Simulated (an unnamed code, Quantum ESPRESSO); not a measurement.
# ZrS2 (P-3m1): Raman and infrared activity

Wanted: vibrational spectra of ZrS2 (P-3m1) from linear and non-linear response.

Calculated with Quantum ESPRESSO 8.0 development, patched; DFT LDA, scalar-relativistic, plane waves, PseudoDojo norm-conserving pseudopotentials.

Experimental background.

“High temperature equilibrium of 3D and 2D chalcogenide perovskites” (2022, arxiv:2212.01429) quotes from earlier work for ZrS2, trigonal layered 1T (bulk crystal): lattice constant a 3.663 Å [Literature value quoted for comparison; measurement temperature not given]; lattice constant c 5.821 Å [Literature value quoted for comparison; measurement temperature not given].

For ZrS2, 1T octahedral layered (bulk crystal), “Stress-Tuned Optical Transitions in Layered 1T-MX2 (M= Hf, Zr, Sn; X= S, Se) Crystals” (2022, arxiv:2210.12074) quotes earlier work: band gap (fundamental indirect gap, quoted from earlier experiment) 1.68 eV [Literature value; other experiments cited in the same table give 1.70 and 1.78 eV.].

“Deviatoric stress-induced metallization, layer reconstruction and collapse of van der Waals bonded zirconium disulfide” (2024, pmc:11193816) reports for ZrS2, 1T trigonal (phase I), by Raman scattering, 532 nm (commercial powder at ambient conditions): Raman mode (Eg in-plane) 248.8 cm⁻¹; Raman mode (A1g out-of-plane) 332.7 cm⁻¹ [Overlaps with a broad neighbouring peak at 312.7 cm-1].

## (1) Set-up

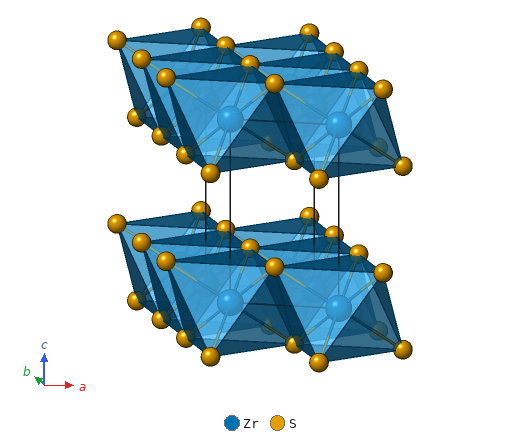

The starting structure, seen slightly off an axis (zirconium blue, sulfur orange). 1×2×1 cells are drawn. Some periodic images of atoms are drawn too.

Coordinates:

```
Zr S
1.0
     3.69138    0.00000    0.00000
    -1.84569    3.19683    0.00000
     0.00000    0.00000    6.04108
Zr S
1 2
Cartesian
  0.0000 0.0000 0.0000
  1.8457 1.0656 4.6038
  0.0000 2.1312 1.4372
```

## (2) A first look

A cheap run with smearing and empty bands tells whether the crystal has a gap, which decides between fixed occupations and smearing later on.

Contents of probe.in:

```
&control
   calculation = 'scf'
   prefix = 'x'
   outdir = './tmp'
   pseudo_dir = './pseudo'
   tprnfor = .true.
   tstress = .true.
   verbosity = 'high'
/
&system
   ibrav = 4
   celldm(1) = 6.97570204
   celldm(3) = 1.63653507
   nat = 3
   ntyp = 2
   ecutwfc = 70.0
   occupations = 'smearing'
   smearing = 'gaussian'
   degauss = 0.01
/
&electrons
   conv_thr = 1.0d-07
   mixing_beta = 0.7
   electron_maxstep = 100
/
ATOMIC_SPECIES
 Zr     91.2240  Zr.upf
 S      32.0600  S.upf
ATOMIC_POSITIONS crystal
 Zr     0.000000000   0.000000000   0.000000000
 S      0.666666670   0.333333330   0.762090030
 S      0.333333330   0.666666670   0.237909970
K_POINTS automatic
 6 6 4 0 0 0
```

Launch:

```bash
> OMP_NUM_THREADS=1 mpirun -n 8 pw.x -nk 8 -in probe.in > probe.out
```

The program printed:

```text
[banners, grids, parts of the stress and lines that vanish by symmetry left out]
Program PWSCF v.8.0dev
     bravais-lattice index     =            4
     lattice parameter (alat)  =       6.9757  a.u.
[...]
kinetic-energy cutoff     =      70.0000  Ry
     charge density cutoff     =     280.0000  Ry
     scf convergence threshold =      1.0E-07
[...]
Exchange-correlation= SLA-PW-NOGX-NOGC
                           (   1   4   0   0   0   0   0)
[...]
12 Sym. Ops., with inversion, found
[...]
(     0          1          0      )
                  (     0          0          1      )
[...]
(  0.0000000  1.0000000  0.0000000 )
                  (  0.0000000  0.0000000  1.0000000 )
[...]
(    -1         -1          0      )
                  (     0          0         -1      )
[...]
(    -1          0          0      )
                  (     0          0          1      )
[...]
( -0.8660254 -0.5000000  0.0000000 )
                  (  0.0000000  0.0000000  1.0000000 )
[...]
number of k points=    24  Gaussian smearing, width (Ry)=  0.0100
[...]
End of self-consistent calculation
[...]
the Fermi energy is     6.7104 ev
!    total energy              =    -145.94275676 Ry
[...]
convergence has been achieved in  10 iterations
[...]
atom    1 type  1   force =     0.00000000    0.00000000    0.00000000
     atom    2 type  2   force =     0.00000000    0.00000000    0.01167560
     atom    3 type  2   force =    -0.00000000   -0.00000000   -0.01167560
[...]
Total force =     0.016512     Total SCF correction =     0.000148
[...]
total   stress  (Ry/bohr**3)                   (kbar)     P=      -44.55
[...]
XML data file, charge density, pseudopotentials, collected wavefunctions

   JOB DONE.
```

It took 6.9 s on 8 MPI ranks of Intel Xeon at 2.70GHz, shared host.

Read from the output:

| Quantity | Value |
| --- | --- |
| volume per atom | 23.76 Å³ |
| pressure | -4.455 GPa |
| gap on the k-mesh | 0.9484 eV |

A gap of 0.95 eV opens on this mesh, so the crystal is taken as an insulator; the start stands at -4.5 GPa.

## (3) Relaxing the cell and atoms

The harmonic expansion starts where the forces on the atoms vanish, and stress shifts the frequencies, so cell and atoms are relaxed with tight thresholds.

Contents of relax.in:

```
&control
   calculation = 'vc-relax'
   prefix = 'x'
   outdir = './tmp'
   pseudo_dir = './pseudo'
   tprnfor = .true.
   tstress = .true.
   forc_conv_thr = 2.0d-05
   etot_conv_thr = 1.0d-07
   nstep = 40
/
&system
   ibrav = 4
   celldm(1) = 6.97570204
   celldm(3) = 1.63653507
   nat = 3
   ntyp = 2
   ecutwfc = 70.0
   occupations = 'fixed'
   nbnd = 14
/
&electrons
   conv_thr = 1.0d-11
   mixing_beta = 0.7
   electron_maxstep = 100
/
&ions
/
&cell
   press_conv_thr = 0.2
/
ATOMIC_SPECIES
 Zr     91.2240  Zr.upf
 S      32.0600  S.upf
ATOMIC_POSITIONS crystal
 Zr     0.000000000   0.000000000   0.000000000
 S      0.666666670   0.333333330   0.762090030
 S      0.333333330   0.666666670   0.237909970
K_POINTS automatic
 9 9 6 0 0 0
```

Launch:

```bash
> OMP_NUM_THREADS=1 mpirun -n 8 pw.x -nk 8 -in relax.in > relax.out
```

The program printed:

```text
[banners, grids, parts of the stress and lines that vanish by symmetry left out]
[banner, memory and clock lines left out]
Program PWSCF v.8.0dev

[...]
kinetic-energy cutoff     =      70.0000  Ry
     charge density cutoff     =     280.0000  Ry
     scf convergence threshold =      1.0E-11
[...]
energy convergence thresh.=      1.0E-07
     force convergence thresh. =      2.0E-05
     press convergence thresh. =      2.0E-01
     Exchange-correlation= SLA-PW-NOGX-NOGC
                           (   1   4   0   0   0   0   0)
[...]
12 Sym. Ops., with inversion, found
[...]
number of k points=    62
[...]
End of self-consistent calculation
[...]
highest occupied, lowest unoccupied level (ev):     6.2736    7.2085
!    total energy              =    -145.94344599 Ry
[...]
convergence has been achieved in  14 iterations
[...]
atom    1 type  1   force =     0.00000000    0.00000000    0.00000000
     atom    2 type  2   force =     0.00000000   -0.00000000    0.01128981
     atom    3 type  2   force =    -0.00000000   -0.00000000   -0.01128981
     Total force =     0.015966     Total SCF correction =     0.000003
[...]
total   stress  (Ry/bohr**3)                   (kbar)     P=      -45.12
[...]
number of bfgs steps    =   0
[...]
CELL_PARAMETERS (alat=  6.97570204)
[...]
ATOMIC_POSITIONS (crystal)
Zr               0.0000000000        0.0000000000        0.0000000000
S                0.6666666700        0.3333333300        0.7630789779
S                0.3333333300        0.6666666700        0.2369210221
[...]
New effective cutoffs (rho, wfc):  284.55   71.23
[...]
End of self-consistent calculation
[...]
highest occupied, lowest unoccupied level (ev):     6.5416    7.4767
!    total energy              =    -145.94619038 Ry
[...]
convergence has been achieved in  11 iterations
[...]
atom    1 type  1   force =     0.00000000   -0.00000000   -0.00000000
     atom    2 type  2   force =    -0.00000000   -0.00000000   -0.00106513
     atom    3 type  2   force =     0.00000000    0.00000000    0.00106513
     Total force =     0.001506     Total SCF correction =     0.000006
[...]
total   stress  (Ry/bohr**3)                   (kbar)     P=      -22.00
[...]
number of bfgs steps    =   1
[...]
CELL_PARAMETERS (alat=  6.97570204)
[...]
ATOMIC_POSITIONS (crystal)
Zr               0.0000000000       -0.0000000000        0.0000000000
[...]
New effective cutoffs (rho, wfc):  289.64   72.51
[...]
End of self-consistent calculation
[...]
highest occupied, lowest unoccupied level (ev):     6.8044    7.7201
!    total energy              =    -145.94711645 Ry
[...]
convergence has been achieved in  11 iterations
[...]
atom    1 type  1   force =    -0.00000000    0.00000000    0.00000000
     atom    2 type  2   force =     0.00000000    0.00000000   -0.01077122
     atom    3 type  2   force =    -0.00000000    0.00000000    0.01077122
     Total force =     0.015233     Total SCF correction =     0.000003
[...]
total   stress  (Ry/bohr**3)                   (kbar)     P=       -0.86
[...]
number of bfgs steps    =   2
[...]
CELL_PARAMETERS (alat=  6.97570204)
[...]
ATOMIC_POSITIONS (crystal)
[...]
total   stress  (Ry/bohr**3)                   (kbar)     P=       -0.39
[...]
number of bfgs steps    =  10
[...]
highest occupied, lowest unoccupied level (ev):     8.1897    8.6557
!    total energy              =    -145.94957102 Ry
[...]
convergence has been achieved in   7 iterations
[...]
Total force =     0.004109     Total SCF correction =     0.000003
[...]
total   stress  (Ry/bohr**3)                   (kbar)     P=       -1.15
[...]
number of bfgs steps    =  11
[...]
highest occupied, lowest unoccupied level (ev):     8.1185    8.6239
!    total energy              =    -145.94962870 Ry
[...]
convergence has been achieved in   8 iterations
[...]
Total force =     0.000309     Total SCF correction =     0.000001
[...]
total   stress  (Ry/bohr**3)                   (kbar)     P=       -0.36
[...]
number of bfgs steps    =  12
[...]
New effective cutoffs (rho, wfc):  316.02   79.90
[...]
highest occupied, lowest unoccupied level (ev):     8.1227    8.6282
!    total energy              =    -145.94962892 Ry
[...]
convergence has been achieved in   8 iterations
[...]
atom    2 type  2   force =     0.00000000    0.00000000    0.00001909
     atom    3 type  2   force =    -0.00000000   -0.00000000   -0.00001909
     Total force =     0.000027     Total SCF correction =     0.000000
[...]
total   stress  (Ry/bohr**3)                   (kbar)     P=       -0.04
[...]
number of bfgs steps    =  13
[...]
CELL_PARAMETERS (alat=  6.97570204)
[...]
ATOMIC_POSITIONS (crystal)
[...]
New effective cutoffs (rho, wfc):  316.00   79.90
[...]
End of self-consistent calculation
[...]
highest occupied, lowest unoccupied level (ev):     8.1223    8.6280
!    total energy              =    -145.94962892 Ry
[...]
convergence has been achieved in   8 iterations
[...]
atom    1 type  1   force =     0.00000000    0.00000000   -0.00000000
     atom    2 type  2   force =    -0.00000000    0.00000000   -0.00000086
     atom    3 type  2   force =     0.00000000   -0.00000000    0.00000086
     Total force =     0.000001     Total SCF correction =     0.000000
[...]
total   stress  (Ry/bohr**3)                   (kbar)     P=       -0.00
[...]
bfgs converged in  15 scf cycles and  14 bfgs steps
[...]
End of BFGS Geometry Optimization
     Final enthalpy           =    -145.9496289217 Ry
     File ./tmp/x.bfgs deleted, as requested
[...]
CELL_PARAMETERS (alat=  6.97570204)
[...]
ATOMIC_POSITIONS (crystal)
[...]
S                0.6666666700        0.3333333300        0.7431057266
S                0.3333333300        0.6666666700        0.2568942734
[...]
Final scf calculation at the relaxed structure.
[...]
kinetic-energy cutoff     =      70.0000  Ry
     charge density cutoff     =     280.0000  Ry
     scf convergence threshold =      1.0E-13
[...]
press convergence thresh. =      2.0E-01
     Exchange-correlation= SLA-PW-NOGX-NOGC
                           (   1   4   0   0   0   0   0)
[...]
12 Sym. Ops., with inversion, found
[...]
number of k points=    62
[...]
End of self-consistent calculation
[...]
highest occupied, lowest unoccupied level (ev):     8.1223    8.6280
!    total energy              =    -145.94961937 Ry
[...]
convergence has been achieved in  20 iterations
[...]
atom    1 type  1   force =     0.00000000    0.00000000   -0.00000000
     atom    2 type  2   force =     0.00000000    0.00000000   -0.00000128
     atom    3 type  2   force =    -0.00000000   -0.00000000    0.00000128
     Total force =     0.000002     Total SCF correction =     0.000000
[...]
total   stress  (Ry/bohr**3)                   (kbar)     P=        0.02
[...]
XML data file, charge density, pseudopotentials, collected wavefunctions
```

The job ended after 3.8 min (8 MPI ranks).

The steps of the relaxation:

```csv
step,energy less that of the first step (eV),largest force (eV/Å),volume (Å³)
1,0.0000,0.2903,71.29
2,-0.0373,0.0274,69.66
3,-0.0499,0.2769,68.13
4,-0.0533,0.2645,67.80
5,-0.0573,0.2173,67.48
6,-0.0617,0.1438,67.02
7,-0.0654,0.0431,66.34
8,-0.0675,0.0142,65.81
9,-0.0713,0.0728,64.97
10,-0.0763,0.1141,63.94
11,-0.0811,0.1247,62.74
12,-0.0833,0.0747,63.03
13,-0.0841,0.0056,63.31
14,-0.0841,0.0005,63.29
15,-0.0841,0.0000,63.29
16,-0.0840,0.0000,63.29
```

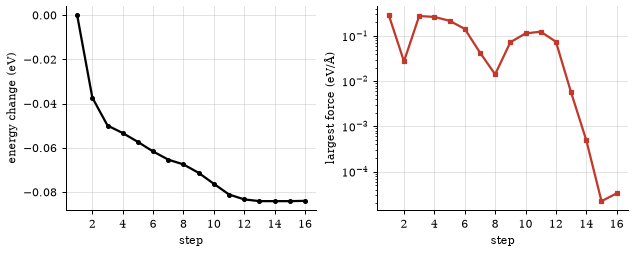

Energy and largest force along the relaxation.

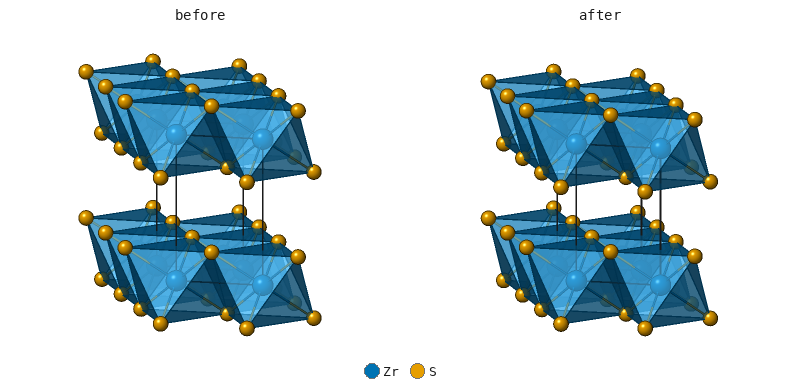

The structure before and after the relaxation, drawn at the same scale.

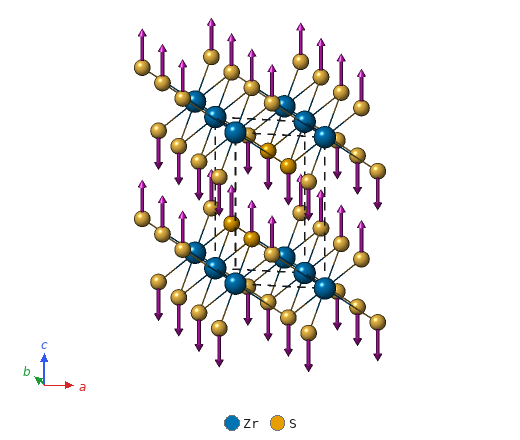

Displacements in the relaxation, exaggerated, measured against the changing cell; the longest in the cell stands for 0.11 Å. 1×2×1 cells are drawn. Some periodic images of atoms are drawn too.

```csv
"conventional cell, symmetrised",before,after,change
a (Å),3.691,3.596,-2.6 %
b (Å),3.691,3.596,-2.6 %
c (Å),6.041,5.652,-6.4 %
volume (Å³/atom),23.76,21.10,-11.2 %
```

The atoms that moved most (Å, as changes of fractional coordinates times the final cell):

```csv
atom,dx,dy,dz,length
S3,0.000,0.000,0.107,0.107
S2,0.000,0.000,-0.107,0.107
```

The relaxed structure:

```cif
data_structure
_symmetry_space_group_name_H-M 'P 1'
_symmetry_Int_Tables_number 1
_cell_length_a 3.5959
_cell_length_b 3.5959
_cell_length_c 5.6522
_cell_angle_alpha 90.000
_cell_angle_beta 90.000
_cell_angle_gamma 120.000
_cell_volume 63.29
loop_
_atom_site_label
_atom_site_type_symbol
_atom_site_fract_x
_atom_site_fract_y
_atom_site_fract_z
_atom_site_occupancy
Zr1 Zr 0.00000 0.00000 0.00000 1
S2 S 0.66667 0.33333 0.74311 1
S3 S 0.33333 0.66667 0.25689 1
```

The last row of the table of steps is pw.x's closing run on a basis chosen anew for the final cell, so its energy can jump.

Numbers from this step:

| Quantity | Value |
| --- | --- |
| volume per atom | 21.10 Å³ |
| pressure | 0.001333 GPa |
| gap on the k-mesh | 0.5057 eV |

The volume changes by -11.2 % from the cell with which this run began.

## (4) Self-consistent run for the response

Perturbation theory inherits every error of the wavefunctions, so the threshold is set near the limit of the arithmetic. With a gap, occupations are fixed, which also allows the response to an electric field.

Contents of scf.in:

```
&control
   calculation = 'scf'
   prefix = 'x'
   outdir = './tmp'
   pseudo_dir = './pseudo'
   tprnfor = .true.
   tstress = .true.
/
&system
   ibrav = 4
   celldm(1) = 6.79532287
   celldm(3) = 1.57182422
   nat = 3
   ntyp = 2
   ecutwfc = 70.0
   occupations = 'fixed'
   nbnd = 14
/
&electrons
   conv_thr = 1.0d-12
   mixing_beta = 0.7
   electron_maxstep = 100
/
ATOMIC_SPECIES
 Zr     91.2240  Zr.upf
 S      32.0600  S.upf
ATOMIC_POSITIONS crystal
 Zr     0.000000000   0.000000000   0.000000000
 S      0.666666667   0.333333333   0.743105727
 S      0.333333333   0.666666667   0.256894273
K_POINTS automatic
 9 9 6 0 0 0
```

Launch:

```bash
> OMP_NUM_THREADS=1 mpirun -n 8 pw.x -nk 8 -in scf.in > scf.out
```

The program printed:

```text
[banners, grids, parts of the stress and lines that vanish by symmetry left out]
[banner, memory and clock lines left out]
Program PWSCF v.8.0dev

[...]
kinetic-energy cutoff     =      70.0000  Ry
     charge density cutoff     =     280.0000  Ry
     scf convergence threshold =      1.0E-12
[...]
Exchange-correlation= SLA-PW-NOGX-NOGC
                           (   1   4   0   0   0   0   0)
[...]
12 Sym. Ops., with inversion, found
[...]
number of k points=    62
[...]
End of self-consistent calculation
[...]
highest occupied, lowest unoccupied level (ev):     8.1223    8.6280
!    total energy              =    -145.94961937 Ry
[...]
convergence has been achieved in  18 iterations
[...]
atom    1 type  1   force =     0.00000000    0.00000000    0.00000000
     atom    2 type  2   force =     0.00000000   -0.00000000   -0.00000120
     atom    3 type  2   force =     0.00000000    0.00000000    0.00000120
     Total force =     0.000002     Total SCF correction =     0.000001
[...]
total   stress  (Ry/bohr**3)                   (kbar)     P=        0.02
[...]
XML data file, charge density, pseudopotentials, collected wavefunctions
```

Wall time 28 s (8 MPI ranks); 3.7 min of CPU time.

The cell stands at 0.0013 GPa, close enough for phonons.

[end of part 1 of 3]

[Host names and launcher messages were left out of these logs when they were recorded.]

[Logs are printed without paths, hosts, clocks, repeated set-up lines and the standing remarks that a program may print on its own settings, such as how far it seeks lower states.]

[Hosts, paths, dates, database ids (printed as entryN), source tags and the programs' standing remarks are cut or masked in the printed files.]
